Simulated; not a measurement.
# Structure of Ba₂Cu₃Cl₂O₄

Ba₂Cu₃Cl₂O₄, tetragonal, space group I4/mmm (No. 139), with a = 5.469 Å and c = 13.926 Å. The picture shows the structure after relaxing cell and atoms with PBEsol.

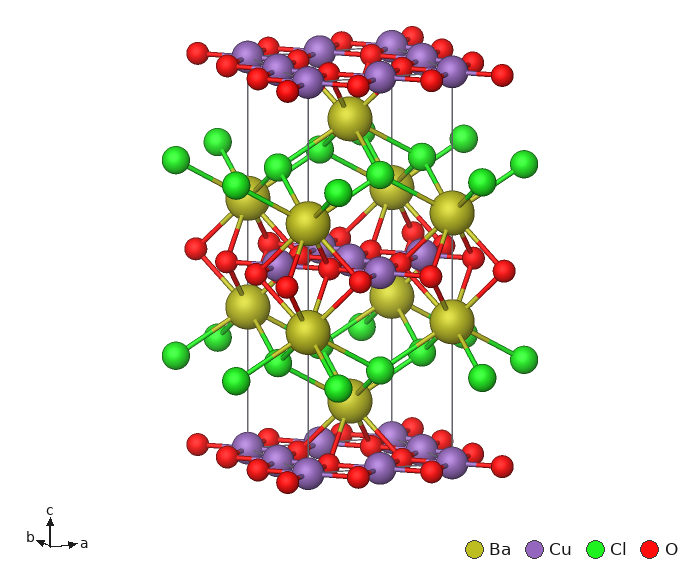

Thin lines mark the conventional cell. Atoms beyond the cell are drawn where they complete the neighbours of those inside.

Each Ba has four O and four Cl neighbours, four at 2.76 Å and four at 3.14 Å. Each Cu has four O neighbours, 1.90–1.93 Å away, in a flat square. Each Cl is bound to four Ba. Each O is bound to two Ba and three Cu. Taken together, the bonds run through the whole crystal in three dimensions.

With 2 formula units in a cell of 416.5 Å³ the density is 4.79 g/cm³.

Measured cost: 2.6 min on 8 threads of Arm Neoverse V2, shared host (cell relaxation, PBEsol, spin-polarised, Ba2Cu3Cl2O4, 11 atoms, k-mesh 8×8×8, cutoff 420 eV).
